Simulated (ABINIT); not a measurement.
# Electron bands of CaF₂

Fluorite (CaF₂) in the cubic space group Fm3̄m, a = 5.462 Å. The plot shows bands calculated in ABINIT with the LDA functional (a plane-wave cutoff of 980 eV). Dots are the computed points. Zero is the top of the valence band.

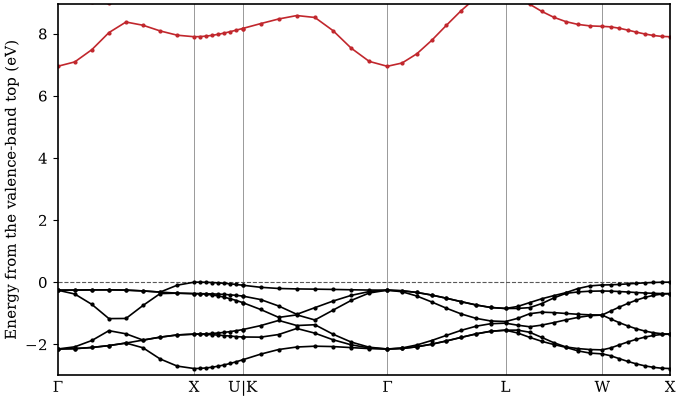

## Questions

1. Where on the path does the valence band peak?
2. Where does the lowest empty state lie?
3. Is the gap on this path direct, and how large is it?

## Answers

1. At X.
2. At Γ.
3. Indirect, 6.95 eV; the smallest vertical gap is 7.21 eV.

LDA as a rule gives too small a gap, so the measured one is probably larger.

Measured cost of this study's runs, whether or not they are used above (ABINIT, LDA, CaF2, 3 atoms, cutoff 36 Ha), all on 4 MPI ranks of Arm Neoverse V2, shared host:

| run | k-mesh | wall time |
| --- | --- | --- |
| SCF | 6×6×6 | 7.3 s |
| bands | – | 11 s |

Each time is that of one step. Some steps read the files of earlier runs, which need not all be listed here.
